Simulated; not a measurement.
# Sr7N: what a guessed cell relaxes into, part 3 of 4

The task: take a trial cell of Sr7N to zero force and stress.

DFT PBE, scalar-relativistic, plane waves, PAW. Earlier steps stand in the parts before.

### Step 5. Spin check on a coarse mesh

File input.yaml:

```yaml
crystal:
  lattice:
    - [0.0, 5.6426636995, 5.6426636995]
    - [5.6426636995, 0.0, 5.6426636995]
    - [5.6426636995, 5.6426636995, 0.0]
  atoms:
    - { symbol: Sr, position: [0.5, 0.0, 0.0] }
    - { symbol: Sr, position: [0.0, 0.5, 0.5] }
    - { symbol: Sr, position: [0.0, 0.5, 0.0] }
    - { symbol: Sr, position: [0.5, 0.0, 0.5] }
    - { symbol: Sr, position: [0.0, 0.0, 0.5] }
    - { symbol: Sr, position: [0.5, 0.5, 0.0] }
    - { symbol: Sr, position: [0.5, 0.5, 0.5] }
    - { symbol: "N", position: [0.0, 0.0, 0.0], spin: 1.0 }
basis:
  ecutwfc: 420
kpoints:
  mp_grid: { grid: [4, 4, 4] }
hamiltonian:
  xc: pbe
scf:
  occupations: { method: gaussian, width: 0.1 }
  lower_state_search: "off"
output:
  forces: true
  stress: true
  eigenvalues: true
  populations: true
magnetization:
  spin_polarized: true
```

Launch:

```sh
$ dft run input.yaml --threads 1 --pin off --max-ram 2560MiB --backend cpu --events-out ev --progress --plain --runs-dir out
```

What it wrote, cut to the lines that bear on the results:

```text
[...]
SCF converged after 19 iterations
Magnetization: 0.4187 μB (37.7094 up, 37.2906 down)
Absolute magnetization: 1.7513 μB (∫|ρ↑−ρ↓|, with the PAW one-centre terms)
Spin contamination: 0.3581 ħ² per cell (⟨S²⟩ above its minimum at these occupations)
[...]
Free energy (F): -25188.939936 eV
[...]
E sigma→0 (E₀):  -25188.920748 eV
Entropy (-TS):   -0.038375 eV (-4.797 meV/atom)
Fermi energy:    5.529832 eV
[...]
  P = ⅓ Tr σ = 0.3795 GPa (3.795 kbar)
--- Band table (eV; the first three rows and the last of 16) ---
[...]
--- Löwdin populations: 8 sites ---
  site symbol       q [e]    m [muB]
     0     Sr      9.3558    -0.0189
     1     Sr      9.3558    -0.0189
     2     Sr      9.3558    -0.0189
     3     Sr      9.3558    -0.0189
     4     Sr      9.3558    -0.0189
     5     Sr      9.3558    -0.0189
     6     Sr      9.4380    -0.0172
     7      N      6.1462     0.9288
  spilling = 0.043750 (of n_electrons = 75.000000)
```

Wall time 16 s (1 thread of Intel Xeon 6975P-C (Granite Rapids), shared host); peak memory 0.72 GiB.

Site by site:

| atom | moment in the atom's sphere (μB) | Löwdin electrons |
| --- | --- | --- |
| Sr1 | -0.03 | 9.36 |
| Sr2 | -0.03 | 9.36 |
| Sr3 | -0.03 | 9.36 |
| Sr4 | -0.03 | 9.36 |
| Sr5 | -0.03 | 9.36 |
| Sr6 | -0.03 | 9.36 |
| Sr7 | 0.02 | 9.44 |
| N8 | 0.88 | 6.15 |

The Löwdin counts miss 3.28 of the 75 electrons, which the atomic orbitals do not span, so they are no charges.

The same cell is solved with trial moments on N. The largest site moment that stays is 0.88 μB and the cell's total 0.42 μB. The workflow keeps spin only above 0.25 μB on a site, so spin is kept from here on.

### Step 6. Full relaxation

The end of the coarse run is made exact in the group found at a tolerance of 0.06 Å and reduced to its primitive cell.

input.yaml: that of step 5 with these lines changed.

```diff
@@ -13,3 +13,3 @@
     - { symbol: Sr, position: [0.5, 0.5, 0.5] }
-    - { symbol: "N", position: [0.0, 0.0, 0.0], spin: 1.0 }
+    - { symbol: "N", position: [0.0, 0.0, 0.0], spin: 0.97 }
 basis:
@@ -17,3 +17,3 @@
 kpoints:
-  mp_grid: { grid: [4, 4, 4] }
+  mp_grid: { grid: [6, 6, 6] }
 hamiltonian:
@@ -22,3 +22,2 @@
   occupations: { method: gaussian, width: 0.1 }
-  lower_state_search: "off"
 output:
@@ -28,3 +27,12 @@
   populations: true
+  write_density: true
+  write_potential: true
+  elf: true
+  volumetric_format: npy
 magnetization:
   spin_polarized: true
+relax:
+  adjacent_minimum: "off"
+  f_tol: 0.01
+  max_steps: 80
+  cell: { stress_tol: 0.05 }
```

Launch:

```sh
$ dft run input.yaml --threads 1 --pin off --max-ram 2560MiB --backend cpu --events-out ev --progress --plain --runs-dir out
```

What it wrote:

```text
Warning: RAYON_NUM_THREADS=1 ignored (pool sized by the plan → 1); use --threads N
[... 9 set-up lines as earlier in the session ...]
Crystal: 8 atoms, lattice volume = 359.321 Å³
Basis set: ecut = 420 eV, 6975 PW (Γ), exchange–correlation on 108×108×108 points (8 copies of the dense FFT grid, shifted against one another)
Bands: 46, of which v1, the nominal top of the filled ones, is band 38 counted from 1 (37 counted from 0)
[... 1 set-up line as earlier in the session ...]
Space group: Fm-3m (ITA 225), of the structure as read, at distance tolerance 7.1e-5 Å
Magnetic group: BNS 225.116 (UNI 1618), of the structure as read, at distance tolerance 7.1e-5 Å
k-points: 16 of 216
[... 5 set-up lines as earlier in the session ...]
Starting moments: Σ|m| = 0.97 μB on 1 of 8 sites
[... 2 set-up lines as earlier in the session ...]
SCF iter   1: F=—  HF=-25199.757919 eV  |F-HF|=—  |Δ(HF+E_count)|=         —  Δρ=6.12e-2 (↑6.12e-2 ↓3.78e-2)  dr2=1.10e2  dr2_m=4.78e-1  M=0.229 μB ∫|m|=0.229 μB  β_m=0.30  ethr=3.10e-3  ⟨swp⟩=15.0  Hψ=8791  notcnv=0
preconditioner: auto → Kerker (q_TF=auto, 2.101 Å⁻¹)  [metal: Δε(μ)=0.012 eV  Ē_g=2.580 eV  σ=0.100 eV  W_gap=0.07  n_scr=58 (ndim 8)  ℏωp=8.5 eV  f_vac=0.000  D(μ)=19.31/eV (n_scr^D=168)]
spin=Collinear: Kerker preconditioning applied to the charge; magnetization (m = ρ↑ − ρ↓) channel mixes plain (no charge-response kernel on spin).
SCF iter   2: F=—  HF=-25189.910467 eV  |F-HF|=—  |Δ(HF+E_count)|=    9.85e0  Δρ=2.43e-2 (↑1.91e-2 ↓2.43e-2)  dr2=1.07e1  dr2_m=3.14e-2  M=0.270 μB ∫|m|=0.612 μB  β_m=0.30  ethr=3.10e-3  ⟨swp⟩=6.3  Hψ=5283  notcnv=0  defer=19
SCF iter   3: F=—  HF=-25189.339907 eV  |F-HF|=—  |Δ(HF+E_count)|=   5.71e-1  Δρ=1.61e-2 (↑7.36e-3 ↓1.61e-2)  dr2=7.01e0  dr2_m=8.78e-2  M=1.353 μB ∫|m|=1.467 μB  β_m=1.00  ethr=3.10e-3  ⟨swp⟩=4.8  Hψ=2634  notcnv=0  defer=34
SCF iter   4: F=—  HF=-25189.572491 eV  |F-HF|=—  |Δ(HF+E_count)|=   2.33e-1  Δρ=2.28e-2 (↑1.37e-2 ↓2.28e-2)  dr2=8.31e0  dr2_m=8.59e-2  M=0.411 μB ∫|m|=0.968 μB  β_m=0.30  ethr=3.10e-3  ⟨swp⟩=4.5  Hψ=2802  notcnv=0  defer=36
SCF iter   5: F=—  HF=-25189.088783 eV  |F-HF|=—  |Δ(HF+E_count)|=   4.84e-1  Δρ=1.24e-2 (↑7.22e-3 ↓1.24e-2)  dr2=3.09e0  dr2_m=2.69e-2  M=0.469 μB ∫|m|=1.014 μB  β_m=0.30  ethr=3.10e-3  ⟨swp⟩=2.9  Hψ=2039  notcnv=0  defer=40
SCF iter   6: F=—  HF=-25188.907335 eV  |F-HF|=—  |Δ(HF+E_count)|=   1.81e-1  Δρ=2.38e-3 (↑2.38e-3 ↓1.98e-3)  dr2=1.61e-1  dr2_m=6.21e-4  M=0.723 μB ∫|m|=1.243 μB  β_m=1.00  ethr=3.10e-3  ⟨swp⟩=2.4  Hψ=1771  notcnv=0  defer=37
SCF iter   7: F=—  HF=-25188.993120 eV  |F-HF|=—  |Δ(HF+E_count)|=   8.58e-2  Δρ=8.22e-3 (↑4.70e-3 ↓8.22e-3)  dr2=1.41e0  dr2_m=1.16e-2  M=1.021 μB ∫|m|=1.552 μB  β_m=1.00  ethr=2.14e-4  ⟨swp⟩=4.1  Hψ=2433  notcnv=0  defer=54
SCF iter   8: F=—  HF=-25188.924287 eV  |F-HF|=—  |Δ(HF+E_count)|=   6.88e-2  Δρ=2.23e-3 (↑9.58e-4 ↓2.23e-3)  dr2=9.01e-2  dr2_m=1.80e-3  M=0.985 μB ∫|m|=1.684 μB  β_m=1.00  ethr=2.14e-4  ⟨swp⟩=2.9  Hψ=1967  notcnv=0  defer=53
SCF iter   9: F=—  HF=-25188.924186 eV  |F-HF|=—  |Δ(HF+E_count)|=   1.01e-4  Δρ=7.45e-4 (↑3.31e-4 ↓7.45e-4)  dr2=1.01e-2  dr2_m=3.88e-4  M=0.962 μB ∫|m|=1.754 μB  β_m=0.30  ethr=1.20e-4  ⟨swp⟩=2.0  Hψ=1682  notcnv=0  defer=46
Mixer restart at iter 9: flushing history
spin-set hold released at iteration 9 (site moments contracting): the magnetisation degrees of freedom join the quasi-Newton model from the next iteration; the mixer history was flushed
SCF iter  10: F=—  HF=-25188.926533 eV  |F-HF|=—  |Δ(HF+E_count)|=   2.35e-3  Δρ=7.03e-4 (↑7.03e-4 ↓4.63e-4)  dr2=6.16e-3  dr2_m=1.49e-4  M=0.933 μB ∫|m|=1.747 μB  β_m=0.29  ethr=1.35e-5  ⟨swp⟩=2.7  Hψ=1752  notcnv=0  defer=46
SCF iter  11: F=—  HF=-25188.926910 eV  |F-HF|=—  |Δ(HF+E_count)|=   3.77e-4  Δρ=3.86e-4 (↑2.83e-4 ↓3.86e-4)  dr2=1.35e-3  dr2_m=2.94e-4  M=0.960 μB ∫|m|=1.775 μB  β_m=0.17  ethr=8.21e-6  ⟨swp⟩=2.2  Hψ=1715  notcnv=0  defer=47
SCF iter  12: F=—  HF=-25188.927747 eV  |F-HF|=—  |Δ(HF+E_count)|=   8.37e-4  Δρ=4.21e-4 (↑2.37e-4 ↓4.21e-4)  dr2=1.55e-3  dr2_m=2.97e-4  M=0.969 μB ∫|m|=1.798 μB  β_m=0.42  ethr=1.80e-6  ⟨swp⟩=2.0  Hψ=1577  notcnv=0  defer=47
SCF iter  13: F=—  HF=-25188.928867 eV  |F-HF|=—  |Δ(HF+E_count)|=   1.12e-3  Δρ=2.53e-4 (↑2.53e-4 ↓1.79e-4)  dr2=1.15e-4  dr2_m=1.45e-4  M=0.988 μB ∫|m|=1.863 μB  β_m=0.51  ethr=1.80e-6  ⟨swp⟩=2.6  Hψ=1838  notcnv=0  defer=47
SCF iter  14: F=—  HF=-25188.929618 eV  |F-HF|=—  |Δ(HF+E_count)|=   7.50e-4  Δρ=1.89e-4 (↑1.89e-4 ↓6.15e-5)  dr2=4.90e-4  dr2_m=1.46e-5  M=1.023 μB ∫|m|=1.965 μB  β_m=0.67  ethr=1.54e-7  ⟨swp⟩=4.0  Hψ=2953  notcnv=0  defer=47
SCF iter  15: F=—  HF=-25188.929691 eV  |F-HF|=—  |Δ(HF+E_count)|=   7.29e-5  Δρ=5.22e-5 (↑5.22e-5 ↓5.07e-5)  dr2=9.48e-5  dr2_m=1.83e-7  M=1.048 μB ∫|m|=2.022 μB  β_m=0.76  ethr=1.54e-7  ⟨swp⟩=4.0  Hψ=2250  notcnv=0  defer=46
SCF iter  16: F=—  HF=-25188.929563 eV  |F-HF|=—  |Δ(HF+E_count)|=   1.28e-4  Δρ=2.28e-5 (↑1.09e-5 ↓2.28e-5)  dr2=9.84e-6  dr2_m=1.68e-7  M=1.053 μB ∫|m|=2.031 μB  β_m=0.88  ethr=1.26e-7  ⟨swp⟩=2.0  Hψ=1658  notcnv=0  defer=46
SCF iter  17: F=—  HF=-25188.929563 eV  |F-HF|=—  |Δ(HF+E_count)|=   7.54e-7  Δρ=7.13e-6 (↑4.33e-6 ↓7.13e-6)  dr2=9.31e-7  dr2_m=3.19e-8  M=1.051 μB ∫|m|=2.030 μB  β_m=0.94  ethr=1.31e-8  ⟨swp⟩=2.1  Hψ=1627  notcnv=0  defer=46
SCF iter  18: F=—  HF=-25188.929564 eV  |F-HF|=—  |Δ(HF+E_count)|=   4.37e-7  Δρ=1.72e-6 (↑1.56e-6 ↓1.72e-6)  dr2=7.85e-9  dr2_m=7.84e-9  M=1.049 μB ∫|m|=2.029 μB  β_m=0.97  ethr=1.33e-10  ⟨swp⟩=21.4  Hψ=14116  notcnv=0
iter 19 did not close the SCF: its close was put off until two iterations running show no level that it waits for move by more than its bar (scf_convergence_deferred on its scf_iter line)
SCF iter  19: F=-25188.929564 eV  HF=-25188.929564 eV  |F-HF|=5.85e-9  |Δ(HF+E_count)|=   1.19e-7  Δρ=7.59e-7 (↑7.59e-7 ↓6.20e-7)  dr2=8.52e-10  dr2_m=1.41e-9  M=1.048 μB ∫|m|=2.028 μB  β_m=0.99  ethr=1.05e-11  ⟨swp⟩=10.9  Hψ=9477  notcnv=0
SCF iter  20: F=-25188.929564 eV  HF=-25188.929564 eV  |F-HF|=1.26e-9  |Δ(HF+E_count)|=   1.72e-8  Δρ=3.19e-7 (↑3.19e-7 ↓2.81e-7)  dr2=2.05e-10  dr2_m=2.60e-10  M=1.048 μB ∫|m|=2.028 μB  ethr=1.14e-12  ⟨swp⟩=6.4  Hψ=8891  notcnv=0
SCF 1 converged in 20 iterations: F = -25188.929564 eV  dr2 = 2.05e-10
relax step   1: F+E_penalty+E_count = -25188.92956396 eV  Δ(F+E_penalty+E_count) = +0.000e0 eV  max|allowed force component| = 2.205e-29 eV/Å  Δτ_max = 0.0000 Å  P = +0.420 GPa  Ω = 359.321 Å³  (20 SCF iters, dr2 threshold 1.00e-7 eV, accepted)
[... 17 lines left out ...]
relax step   2: F+E_penalty+E_count = -25188.94023833 eV  Δ(F+E_penalty+E_count) = -1.067e-2 eV  max|allowed force component| = 9.735e-29 eV/Å  Δτ_max = 0.0000 Å  P = +0.244 GPa  Ω = 364.927 Å³  energy of the carried Pulay correction = -9.232e-4 eV  (8 SCF iters, dr2 threshold 4.42e-7 eV, accepted)
[... 15 lines left out ...]
relax step   3: F+E_penalty+E_count = -25188.94521924 eV  Δ(F+E_penalty+E_count) = -4.981e-3 eV  max|allowed force component| = 1.824e-29 eV/Å  Δτ_max = 0.0000 Å  P = +0.009 GPa  Ω = 372.975 Å³  energy of the carried Pulay correction = -2.224e-3 eV  (9 SCF iters, dr2 threshold 1.49e-7 eV, accepted)
[... 15 lines left out ...]
relax step   4: F+E_penalty+E_count = -25188.94788221 eV  Δ(F+E_penalty+E_count) = -2.663e-3 eV  max|allowed force component| = 1.165e-29 eV/Å  Δτ_max = 0.0000 Å  P = +0.020 GPa  Ω = 372.975 Å³  stress off target by 1.96e-2 GPa  SCF on the basis re-selected at this cell (its energy is not comparable with the rows above)  (9 SCF iters)
basis re-selected at this cell: Δ(F+E_penalty+E_count) = -2.663e-3 eV, ΔP = +0.010 GPa vs the last step (what re-selecting the basis moved, of the pressure what is left beyond the Pulay correction that the steps carried, after the strain that the cell walked since its last selection, with what the two solves' SCF thresholds leave and, on support functions, any second-order correction that the steps lacked; it is no measure of the basis error at this ecutwfc). The dense FFT grid was sized anew with the basis: this SCF ran on 60×60×60 points, the steps before it on 54×54×54, so part of this shift can come from that change (see relax.cell in the input reference). This SCF's stress stands 1.96e-2 GPa from its target on what of the cell is left free (relax.cell.stress_tol is 5.00e-2 GPa) and its largest allowed force component is 1.17e-29 eV/Å (relax.f_tol is 1.00e-2 eV/Å): within both
SCF converged after 9 iterations
Magnetization: 1.0889 μB (38.0445 up, 36.9555 down)
Absolute magnetization: 2.2903 μB (∫|ρ↑−ρ↓|, with the PAW one-centre terms)
Spin contamination: 0.3912 ħ² per cell (⟨S²⟩ above its minimum at these occupations)
Per-site moments (μB) at R_I (Å): [(-0.0027481901406864215, 1.6664499020854653), (-0.002748190140687166, 1.6664499020854648), (-0.002748190140686936, 1.6664499020854653), (-0.002748190140686715, 1.6664499020854648), (-0.0027481901406866648, 1.6664499020854648), (-0.0027481901406869944, 1.6664499020854653), (0.07878313769046491, 1.6664499020854653), (1.1361644135144564, 1.6664499020854648)]
Free energy (F): -25188.947882 eV
Harris-Foulkes:  -25188.947882 eV  (|F-HF|=1.09e-11)
Internal energy: -25188.903753 eV  (E = F + TS)
E sigma→0 (E₀):  -25188.925818 eV
Entropy (-TS):   -0.044129 eV (-5.516 meV/atom)
Fermi energy:    5.271404 eV
--- Per-component energies (eV) ---
  E_band       = -932.227805
  E_kinetic    = 1813.486122
  E_local      = -5491.695436  (includes V_loc(G=0)·N_el)
  E_nonlocal   = 1467.082354
  E_hartree    = 1385.322492
  E_xc         = -1257.701356
  E_vxc        = -1189.676382  (∫ρ·V_xc dr)
  E_paw        = -18988.694002  (= ΣΔE_a)
  E_vpaw       = -302.069477  (= ΣTr[D̂ρ^β])
  E_aug_tail   = 0.000071  (compensation charges beyond the density's cutoff)
  E_ewald      = -4116.703997
  E_smearing   = -0.044129  (= −TS)
  E_closure    = -0.000000  (closes the sum)
  Σ components = -25188.947882   (vs F -25188.947882, Δ=0.00e0)
--- Forces (eV/Å), atoms counted from 1 ---
  atom   1  Sr     0.00000000    -0.00000000     0.00000000
  atom   2  Sr     0.00000000    -0.00000000    -0.00000000
  atom   3  Sr     0.00000000    -0.00000000    -0.00000000
  atom   4  Sr     0.00000000    -0.00000000     0.00000000
  atom   5  Sr     0.00000000     0.00000000     0.00000000
  atom   6  Sr     0.00000000    -0.00000000    -0.00000000
  atom   7  Sr     0.00000000    -0.00000000    -0.00000000
  atom   8  N      0.00000000    -0.00000000    -0.00000000
  max |Σ_I F_I| component: 6.52e-29 eV/Å
--- Stress (GPa, compression-positive) ---
        0.019636      -0.000000      -0.000000
       -0.000000       0.019636      -0.000000
       -0.000000       0.000000       0.019636
  P = ⅓ Tr σ = 0.0196 GPa (0.196 kbar)
--- Band table (eV; the first three rows and the last of 32) ---
  k-point 0 ↑: bands = ["-31.2412", "-31.2212", "-31.2212", "-31.2212", "-31.2115", "-31.2115", "-30.8612", "-13.4123", "-13.3593", "-13.3593", "-13.3593", "-13.3329", "-13.3329", "-13.3329", "-13.2036", "-13.2036", "-13.2036", "-13.1260", "-13.1260", "-13.1260", "-13.1199", "-13.1199", "-13.1199", "-13.1163", "-13.1163", "-12.8511", "-12.8511", "-12.8511", "-6.9472", "1.7630", "3.9448", "3.9448", "3.9448", "4.2434", "4.2434", "4.2434", "4.3097", "4.9411", "4.9411", "5.6292", "5.9436", "5.9573", "5.9573", "5.9573", "6.0653", "6.0653"]
[... 3 lines left out ...]
--- Relaxed structure (3 steps of the walk, 3 accepted, 1 SCFs on fresh bases) ---
  F+E_penalty+E_count = -25188.94788221 eV   max|allowed force component| = 1.165e-29 eV/Å   (the final SCF, on the basis selected at the relaxed cell)
  cell:  # Å, volume = 372.9752 Å³
    - [3.3438378965877314e-34, 5.713251036471712, 5.713251036471712]
    - [5.713251036471712, -1.3884888789640483e-33, 5.713251036471712]
    - [5.713251036471712, 5.713251036471712, -5.700447461801942e-34]
  atoms:
    - { symbol: Sr, position: [0.5, 0.0, 0.0] }
    - { symbol: Sr, position: [0.0, 0.5, 0.5] }
    - { symbol: Sr, position: [0.0, 0.5, 0.0] }
    - { symbol: Sr, position: [0.5, 0.0, 0.5] }
    - { symbol: Sr, position: [-2.5068967773944187e-35, -2.5068967773944187e-35, 0.5] }
    - { symbol: Sr, position: [0.5, 0.5, 0.0] }
    - { symbol: Sr, position: [0.5, 0.5, 0.5] }
    - { symbol: N, position: [5.1080700579984984e-36, -5.624710097028044e-36, -5.1969543671486326e-36] }
--- Löwdin populations: 8 sites ---
  site symbol       q [e]    m [muB]
     0     Sr      9.3749     0.0058
     1     Sr      9.3749     0.0058
     2     Sr      9.3749     0.0058
     3     Sr      9.3749     0.0058
     4     Sr      9.3749     0.0058
     5     Sr      9.3749     0.0058
     6     Sr      9.4609    -0.0121
     7      N      6.0741     1.2031
  spilling = 0.042875 (of n_electrons = 75.000000)
```

It took 89 s on 1 thread of Intel Xeon 6975P-C (Granite Rapids), shared host; peak memory 0.9 GiB.

Step by step:

| step | E - E(step 1) (eV/cell) | largest force component (eV/Å) | pressure (GPa) | volume (Å³) |
| --- | --- | --- | --- | --- |
| 1 | 0.0000 | 0.0000 | 0.42 | 359.32 |
| 2 | -0.0107 | 0.0000 | 0.24 | 364.93 |
| 3 | -0.0157 | 0.0000 | 0.01 | 372.98 |
| 4 | -0.0183 | 0.0000 | 0.02 | 372.98 |

Step 1 is the start. Step 4 repeats the geometry before it on a plane-wave basis chosen anew for that cell, so its energy need not be comparable with the rows above.

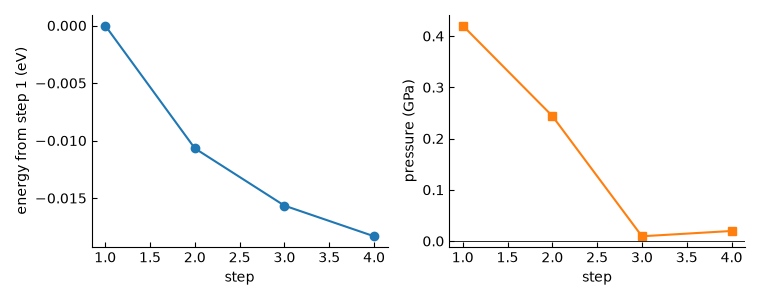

Energy and pressure along the relaxation.

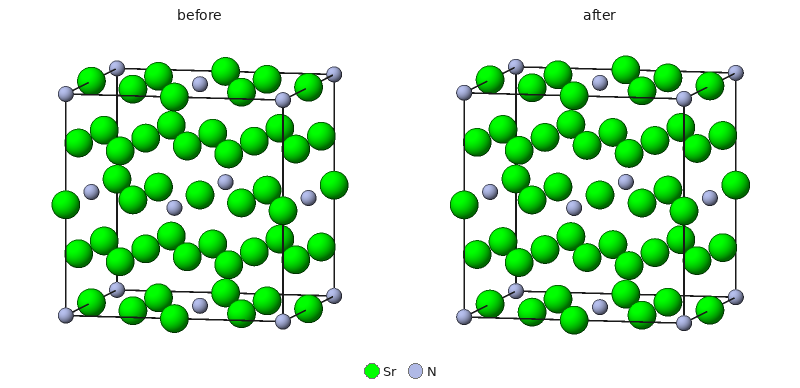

Before and after, at one scale. The change is too small to see at this scale.

Lengths and angles in the start's conventional setting:

|  | before | after | change |
| --- | --- | --- | --- |
| a (Å) | 11.285 | 11.427 | +1.3 % |
| b (Å) | 11.285 | 11.427 | +1.3 % |
| c (Å) | 11.285 | 11.427 | +1.3 % |
| volume (Å³/atom) | 44.92 | 46.62 | +3.8 % |
| shortest distance (Å) | 3.990 | 4.040 | +1.3 % |
| space group (0.01 Å) | Fm-3m | Fm-3m | same |

Forces and stress were held to the start's 48 operations: a distortion of lower symmetry was not tested.

By site:

| atom | moment in the atom's sphere (μB) | Löwdin electrons |
| --- | --- | --- |
| Sr1 | 0.00 | 9.37 |
| Sr2 | 0.00 | 9.37 |
| Sr3 | 0.00 | 9.37 |
| Sr4 | 0.00 | 9.37 |
| Sr5 | 0.00 | 9.37 |
| Sr6 | 0.00 | 9.37 |
| Sr7 | 0.08 | 9.46 |
| N8 | 1.14 | 6.07 |

The Löwdin counts miss 3.22 of the 75 electrons, which the atomic orbitals do not span, so they are no charges.

The maps below are laid out on this run's own conventional cell (a, b, c = 11.427, 11.427, 11.427 Å).

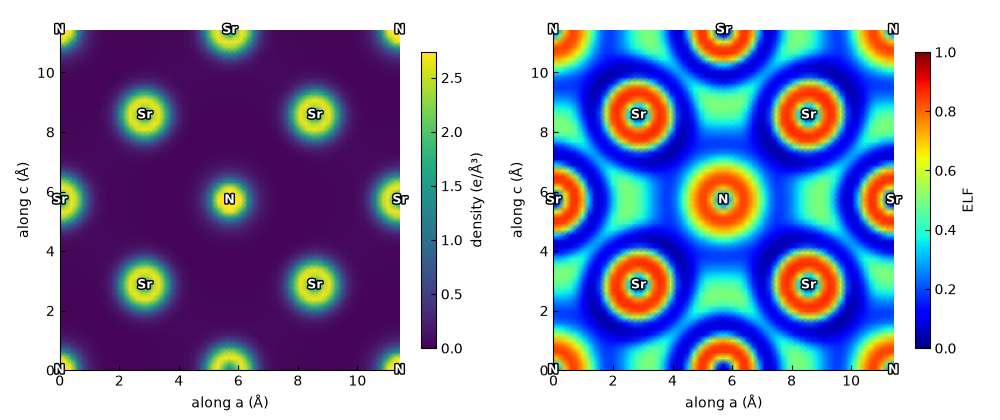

Density (left) and ELF (right) in a lattice plane of the grid's cell (edges 11.43 and 11.43 Å, at 0.000 of the third edge), which holds Sr and N. Only atoms in the plane are labelled; the density scale stops at 2.74 e/Å³. Both are smooth fields of the valence electrons: close to the nuclei they are not physical.

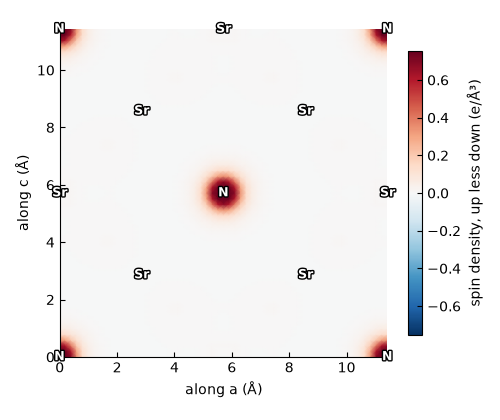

Spin density in a lattice plane of the grid's cell (edges 11.43 and 11.43 Å, at 0.000 of the third edge), which holds Sr and N.

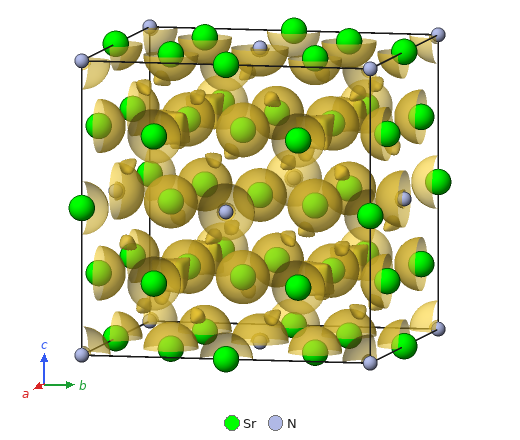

Surface of ELF = 0.64, drawn in one cell.

Maxima of ELF outside the ion cores: 0.85 in the shell around N, 0.7 Å from N; 0.70 between the atoms, 2.8 Å from Sr.

[end of part 3 of 4]
